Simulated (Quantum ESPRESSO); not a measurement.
# KMnAs: which magnetic order is lowest, part 2 of 3

Wanted: the moments of KMnAs and the energy of each order that was tried.

Quantum ESPRESSO 7.5; LDA; plane waves with GBRV 1.5 LDA potentials, no spin-orbit coupling.

So far, absolute magnetization (μB): step 2 (start 1: ferro ++) 7.96.

## 3. Run 2 (antiferro +−)

Contents of pw.in:

```
&CONTROL
  calculation = 'scf'
  prefix = 'pwscf'
  outdir = './tmp'
  pseudo_dir = './pseudo'
  disk_io = 'nowf'
/
&SYSTEM
  ibrav = 0
  celldm(1) = 8
  nat = 6
  ntyp = 4
  ecutwfc = 40
  ecutrho = 280
  nbnd = 39
  occupations = 'smearing'
  smearing = 'fd'
  degauss = 0.00734986
  nspin = 2
  starting_magnetization(1) = 0
  starting_magnetization(2) = 0.2333
  starting_magnetization(3) = -0.2333
  starting_magnetization(4) = 0
/
&ELECTRONS
  conv_thr = 1.2d-08
  electron_maxstep = 150
  mixing_beta = 0.3
/
ATOMIC_SPECIES
K      39.0983 k_lda_v1.4.uspp.F.UPF
Mn1    54.9380 mn_lda_v1.5.uspp.F.UPF
Mn2    54.9380 mn_lda_v1.5.uspp.F.UPF
As     74.9216 as_lda_v1.uspp.F.UPF
CELL_PARAMETERS alat
   1.0327039104112    0.0000000000000    0.0000000000000
   0.0000000000000    1.0327039104112    0.0000000000000
   0.0000000000000    0.0000000000000    1.8837335668688
ATOMIC_POSITIONS crystal
K       0.5000000000    0.0000000000    0.6528580000
K       0.0000000000    0.5000000000    0.3471420000
Mn1     0.5000000000    0.5000000000    0.0000000000
Mn2     0.0000000000    0.0000000000    0.0000000000
As      0.5000000000    0.0000000000    0.1707350000
As      0.0000000000    0.5000000000    0.8292650000
K_POINTS automatic
6 6 6 0 0 0
```

On the command line:

```console
$ OMP_NUM_THREADS=1 mpirun -n 4 pw.x -nk 4 -in pw.in > pw.out
```

What it wrote:

```text
[banner, memory and clock lines left out]
Program PWSCF v.7.5 starts

     Message from routine setup:
     using ibrav=0 with symmetry is DISCOURAGED, use correct ibrav instead

     bravais-lattice index     =            0
     lattice parameter (alat)  =       8.0000  a.u.
     unit-cell volume          =    1028.5871 (a.u.)^3
     number of atoms/cell      =            6
     number of atomic types    =            4
     number of electrons       =        58.00
     number of Kohn-Sham states=           39
     kinetic-energy cutoff     =      40.0000  Ry
     charge density cutoff     =     280.0000  Ry
     scf convergence threshold =      1.2E-08
     mixing beta               =       0.3000
     number of iterations used =            8  plain     mixing
     Exchange-correlation= SLA  PZ   NOGX NOGC
                           (   1   1   0   0   0   0   0)

     celldm(1)=   8.000000  celldm(2)=   0.000000  celldm(3)=   0.000000
     celldm(4)=   0.000000  celldm(5)=   0.000000  celldm(6)=   0.000000

     crystal axes: (cart. coord. in units of alat)
               a(1) = (   1.032704   0.000000   0.000000 )
               a(2) = (   0.000000   1.032704   0.000000 )
               a(3) = (   0.000000   0.000000   1.883734 )

     reciprocal axes: (cart. coord. in units 2 pi/alat)
               b(1) = (  0.968332  0.000000  0.000000 )
               b(2) = (  0.000000  0.968332  0.000000 )
               b(3) = (  0.000000  0.000000  0.530861 )

     PseudoPot. # 1 for K  read from file:
     k_lda_v1.4.uspp.F.UPF
     Pseudo is Ultrasoft + core correction, Zval =  9.0

     PseudoPot. # 2 for Mn read from file:
     mn_lda_v1.5.uspp.F.UPF
     Pseudo is Ultrasoft + core correction, Zval = 15.0

     PseudoPot. # 3 for Mn read from file:
     mn_lda_v1.5.uspp.F.UPF
     Pseudo is Ultrasoft + core correction, Zval = 15.0

     PseudoPot. # 4 for As read from file:
     as_lda_v1.uspp.F.UPF
     Pseudo is Ultrasoft + core correction, Zval =  5.0

     atomic species   valence    mass     pseudopotential
     K                 9.00    39.09830     K ( 1.00)
     Mn1              15.00    54.93800     Mn( 1.00)
     Mn2              15.00    54.93800     Mn( 1.00)
     As                5.00    74.92160     As( 1.00)

     Starting magnetic structure
     atomic species   magnetization
     K               0.000
     Mn1             0.233
     Mn2            -0.233
     As              0.000

      8 Sym. Ops. (no inversion) found

   Cartesian axes

     site n.     atom                  positions (alat units)
         1        K      tau(   1) = (   0.5163520   0.0000000   1.2298105  )
         2        K      tau(   2) = (   0.0000000   0.5163520   0.6539230  )
         3        Mn1    tau(   3) = (   0.5163520   0.5163520   0.0000000  )
         4        Mn2    tau(   4) = (   0.0000000   0.0000000   0.0000000  )
         5        As     tau(   5) = (   0.5163520   0.0000000   0.3216193  )
         6        As     tau(   6) = (   0.0000000   0.5163520   1.5621143  )

     number of k points=    40  Fermi-Dirac smearing, width (Ry)=  0.0073
                       cart. coord. in units 2pi/alat
        k(    1) = (   0.0000000   0.0000000   0.0000000), wk =   0.0046296
        k(    2) = (   0.0000000   0.0000000   0.0884768), wk =   0.0092593
        k(    3) = (   0.0000000   0.0000000   0.1769535), wk =   0.0092593
        k(    4) = (   0.0000000   0.0000000  -0.2654303), wk =   0.0046296
        k(    5) = (   0.0000000   0.1613886   0.0000000), wk =   0.0185185
        [... 35 further k-points ...]

     Dense  grid:    81277 G-vectors     FFT dimensions: (  45,  45,  81)

     Smooth grid:    35145 G-vectors     FFT dimensions: (  36,  36,  64)

     Check: negative core charge=   -0.000018
     Generating pointlists ...
     new r_m :   0.3309 (alat units)  2.6475 (a.u.) for type    1
     new r_m :   0.2509 (alat units)  2.0075 (a.u.) for type    2
     new r_m :   0.2509 (alat units)  2.0075 (a.u.) for type    3
     new r_m :   0.2509 (alat units)  2.0075 (a.u.) for type    4

     Initial potential from superposition of free atoms

     starting charge      55.9939, renormalised to      58.0000
     Starting wfcs are   50 randomized atomic wfcs

     Self-consistent Calculation

     iteration #  1     ecut=    40.00 Ry     beta= 0.30
     Davidson diagonalization with overlap
     ethr =  1.00E-02,  avg # of iterations =  5.8

     total energy              =    -612.67419264 Ry
     estimated scf accuracy    <       9.39457936 Ry

     total magnetization       =     0.01 Bohr mag/cell
     absolute magnetization    =     5.19 Bohr mag/cell

     iteration #  2     ecut=    40.00 Ry     beta= 0.30
     Davidson diagonalization with overlap
     ethr =  1.00E-02,  avg # of iterations =  4.4

     total energy              =    -613.37385044 Ry
     estimated scf accuracy    <      31.18197279 Ry

     total magnetization       =    -0.00 Bohr mag/cell
     absolute magnetization    =     0.84 Bohr mag/cell

     [... further iterations left out ...]

     iteration # 17     ecut=    40.00 Ry     beta= 0.30
     Davidson diagonalization with overlap
     ethr =  7.71E-11,  avg # of iterations =  5.2

     negative rho (up, down):  2.150E-05 0.000E+00

     total energy              =    -616.01656185 Ry
     estimated scf accuracy    <       0.00000004 Ry

     total magnetization       =     0.00 Bohr mag/cell
     absolute magnetization    =     7.94 Bohr mag/cell

     iteration # 18     ecut=    40.00 Ry     beta= 0.30
     Davidson diagonalization with overlap
     ethr =  6.67E-11,  avg # of iterations =  2.2

     negative rho (up, down):  2.152E-05 0.000E+00

     Magnetic moment per site  (integrated on atomic sphere of radius R)
     atom   1 (R=0.331)  charge=  8.0627  magn=  0.0000
     atom   2 (R=0.331)  charge=  8.0627  magn=  0.0000
     atom   3 (R=0.251)  charge= 13.2891  magn=  3.5569
     atom   4 (R=0.251)  charge= 13.2884  magn= -3.5568
     atom   5 (R=0.251)  charge=  3.0229  magn=  0.0000
     atom   6 (R=0.251)  charge=  3.0229  magn=  0.0000

     End of self-consistent calculation

     [... lines left out ...]
     the Fermi energy is     6.9294 ev

!    total energy              =    -616.01656185 Ry
     estimated scf accuracy    <       0.00000001 Ry
     smearing contrib. (-TS)   =      -0.00117706 Ry
     internal energy E=F+TS    =    -616.01538479 Ry

     The total energy is F=E-TS. E is the sum of the following terms:
     one-electron contribution =    -470.10600086 Ry
     hartree contribution      =     249.73965958 Ry
     xc contribution           =    -132.59678584 Ry
     ewald contribution        =    -263.05225768 Ry

     total magnetization       =    -0.00 Bohr mag/cell
     absolute magnetization    =     7.94 Bohr mag/cell

     convergence has been achieved in  18 iterations
```

Elapsed: 1.9 min, on 4 MPI ranks of Arm Neoverse V2, shared host; peak memory 0.86 GiB.

Spin moment in the atom's sphere by atom:

| atom | spin moment in the atom's sphere (μB) |
| --- | --- |
| K1 | 0.00 |
| K2 | 0.00 |
| Mn3 | 3.56 |
| Mn4 | -3.56 |
| As5 | 0.00 |
| As6 | 0.00 |

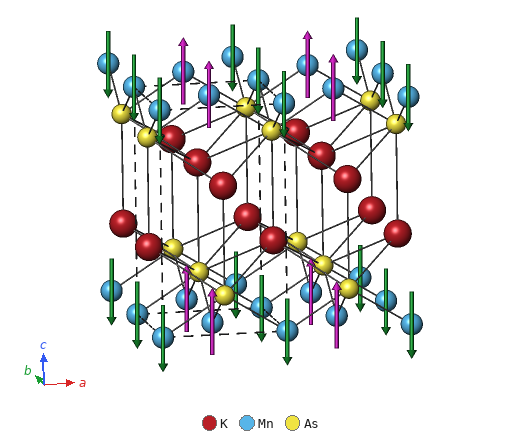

Spin moment in the atom's sphere as arrows, the longest 3.56 μB. Up and down stand for the sign. Arrows give size and sign along the axis of quantisation, drawn up and down the page. The two directions have two colours. 2×2×1 cells are drawn. Some periodic images of atoms are drawn too.

This step gave:

| Property | Result |
| --- | --- |
| smearing term TS | 0.01601 eV |
| magnetization | 0 μB |
| absolute magnetization | 7.939 μB |
| final state | antiferromagnetic |

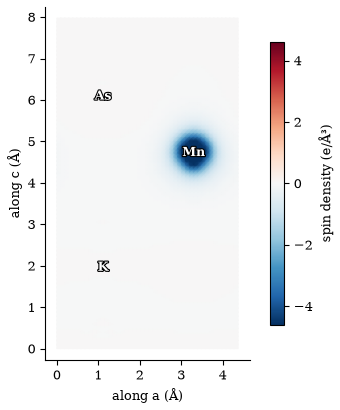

Spin density in the ac plane at fractional y = 0.000, with atoms of K and Mn and As within 0.2 Å of it. The map starts off the cell's origin, so that atoms lie inside it.

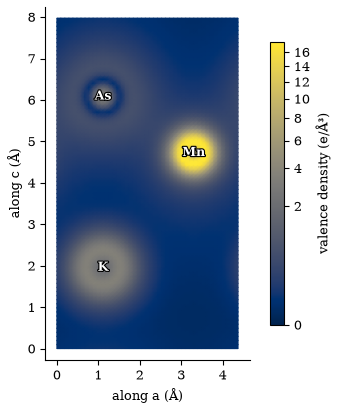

Valence density in the ac plane at fractional y = 0.000, with atoms of K and Mn and As within 0.2 Å of it. It is the smooth field of the valence electrons, not physical close to the nuclei. The map starts off the cell's origin, so that atoms lie inside it. The colour scale is stretched toward low values.

## 4. Start 3: no spin polarisation

pw.in, as its differences from that of step 3:

```diff
@@ -11,3 +11,3 @@
   nat = 6
-  ntyp = 4
+  ntyp = 3
   ecutwfc = 40
@@ -18,7 +18,2 @@
   degauss = 0.00734986
-  nspin = 2
-  starting_magnetization(1) = 0
-  starting_magnetization(2) = 0.2333
-  starting_magnetization(3) = -0.2333
-  starting_magnetization(4) = 0
 /
@@ -31,4 +26,3 @@
 K      39.0983 k_lda_v1.4.uspp.F.UPF
-Mn1    54.9380 mn_lda_v1.5.uspp.F.UPF
-Mn2    54.9380 mn_lda_v1.5.uspp.F.UPF
+Mn     54.9380 mn_lda_v1.5.uspp.F.UPF
 As     74.9216 as_lda_v1.uspp.F.UPF
@@ -41,4 +35,4 @@
 K       0.0000000000    0.5000000000    0.3471420000
-Mn1     0.5000000000    0.5000000000    0.0000000000
-Mn2     0.0000000000    0.0000000000    0.0000000000
+Mn      0.5000000000    0.5000000000    0.0000000000
+Mn      0.0000000000    0.0000000000    0.0000000000
 As      0.5000000000    0.0000000000    0.1707350000
```

What it wrote:

```text
     [... lines left out ...]
Program PWSCF v.7.5 starts
     [... lines left out ...]
     number of atoms/cell      =            6
     [... lines left out ...]
     number of electrons       =        58.00
     number of Kohn-Sham states=           39
     kinetic-energy cutoff     =      40.0000  Ry
     charge density cutoff     =     280.0000  Ry
     scf convergence threshold =      1.2E-08
     [... lines left out ...]
     16 Sym. Ops., with inversion, found ( 8 have fractional translation)
     [... lines left out ...]
     number of k points=    40  Fermi-Dirac smearing, width (Ry)=  0.0073
     [... lines left out ...]
     iteration # 19     ecut=    40.00 Ry     beta= 0.30
     [... lines left out ...]
     the Fermi energy is     6.7218 ev
!    total energy              =    -615.87376758 Ry
     estimated scf accuracy    <          9.7E-10 Ry
     smearing contrib. (-TS)   =      -0.02575960 Ry
     [... lines left out ...]
     convergence has been achieved in  19 iterations
```

The job ended after 63 s (4 MPI ranks; peak memory 0.68 GiB).

Read from the output:

```yaml
smearing_term_ts: 0.3505 eV
final_state: non-magnetic (no spin polarisation)
```

## 5. The states side by side

An order is kept where moments of 0.15 μB or more survive with the typed signs; meshes match where a doubled cell samples the same k points as the first cell.

Orders:

| start | final state | typed order kept | energy over the lowest (meV a seeded atom) | largest site moment (μB) | net moment (μB a cell of the first run) | mesh matched | CPU time (s) |
| --- | --- | --- | --- | --- | --- | --- | --- |
| ferro ++ | ferromagnetic | yes | 377 | 3.458 | 7.693 | yes | 469.2 |
| antiferro +- | antiferromagnetic | yes | 0 | 3.557 | 0 | yes | 459.2 |
| no spin polarisation | non-magnetic | - | 971.4 | 0 | 0 | yes | 250.8 |

## 6. The lowest state again, with its states saved

pw.in, as its differences from that of step 4:

```diff
@@ -5,3 +5,3 @@
   pseudo_dir = './pseudo'
-  disk_io = 'nowf'
+  disk_io = 'low'
 /
@@ -11,6 +11,6 @@
   nat = 6
-  ntyp = 3
+  ntyp = 4
   ecutwfc = 40
   ecutrho = 280
-  nbnd = 39
+  nbnd = 43
   occupations = 'smearing'
@@ -18,2 +18,7 @@
   degauss = 0.00734986
+  nspin = 2
+  starting_magnetization(1) = 0
+  starting_magnetization(2) = 0.2333
+  starting_magnetization(3) = -0.2333
+  starting_magnetization(4) = 0
 /
@@ -26,3 +31,4 @@
 K      39.0983 k_lda_v1.4.uspp.F.UPF
-Mn     54.9380 mn_lda_v1.5.uspp.F.UPF
+Mn1    54.9380 mn_lda_v1.5.uspp.F.UPF
+Mn2    54.9380 mn_lda_v1.5.uspp.F.UPF
 As     74.9216 as_lda_v1.uspp.F.UPF
@@ -35,4 +41,4 @@
 K       0.0000000000    0.5000000000    0.3471420000
-Mn      0.5000000000    0.5000000000    0.0000000000
-Mn      0.0000000000    0.0000000000    0.0000000000
+Mn1     0.5000000000    0.5000000000    0.0000000000
+Mn2     0.0000000000    0.0000000000    0.0000000000
 As      0.5000000000    0.0000000000    0.1707350000
```

What it wrote:

```text
     [... lines left out ...]
Program PWSCF v.7.5 starts
     [... lines left out ...]
     number of atoms/cell      =            6
     [... lines left out ...]
     number of electrons       =        58.00
     number of Kohn-Sham states=           43
     kinetic-energy cutoff     =      40.0000  Ry
     charge density cutoff     =     280.0000  Ry
     scf convergence threshold =      1.2E-08
     [... lines left out ...]
      8 Sym. Ops. (no inversion) found
     [... lines left out ...]
     number of k points=    40  Fermi-Dirac smearing, width (Ry)=  0.0073
     [... lines left out ...]
     iteration # 15     ecut=    40.00 Ry     beta= 0.30
     [... lines left out ...]
     Magnetic moment per site  (integrated on atomic sphere of radius R)
     atom   1 (R=0.331)  charge=  8.0627  magn= -0.0000
     atom   2 (R=0.331)  charge=  8.0627  magn= -0.0000
     atom   3 (R=0.251)  charge= 13.2891  magn=  3.5570
     atom   4 (R=0.251)  charge= 13.2885  magn= -3.5569
     atom   5 (R=0.251)  charge=  3.0229  magn=  0.0000
     atom   6 (R=0.251)  charge=  3.0229  magn=  0.0000
     [... lines left out ...]
     the Fermi energy is     6.9294 ev
!    total energy              =    -616.01656184 Ry
     estimated scf accuracy    <          6.1E-09 Ry
     smearing contrib. (-TS)   =      -0.00117688 Ry
     [... lines left out ...]
     total magnetization       =    -0.00 Bohr mag/cell
     absolute magnetization    =     7.94 Bohr mag/cell
     convergence has been achieved in  15 iterations
```

Run time: 1.7 min. Hardware: 4 MPI ranks; peak memory 0.87 GiB; 7 min of CPU time.

Numbers from this step:

```yaml
smearing_term_ts: 0.01601 eV
magnetization: 0 μB
absolute_magnetization: 7.939 μB
final_state: antiferromagnetic
largest_moment: 3.557 μB
```

(Continued in part 3 of 3.)

[Logs and program files are shortened in this print: banners, set-up blocks, solver, clock and traceback lines can be left out without a mark of their own.]

[Logs are printed without paths, hosts, clocks, repeated set-up lines and the standing remarks that a program may print on its own settings, such as how far it seeks lower states.]

[Hosts, paths, dates, database ids (printed as entryN), source tags and the programs' standing remarks are cut or masked in the printed files.]

[Where a cell is said to come from a database of computed structures, the database is the Materials Project.]
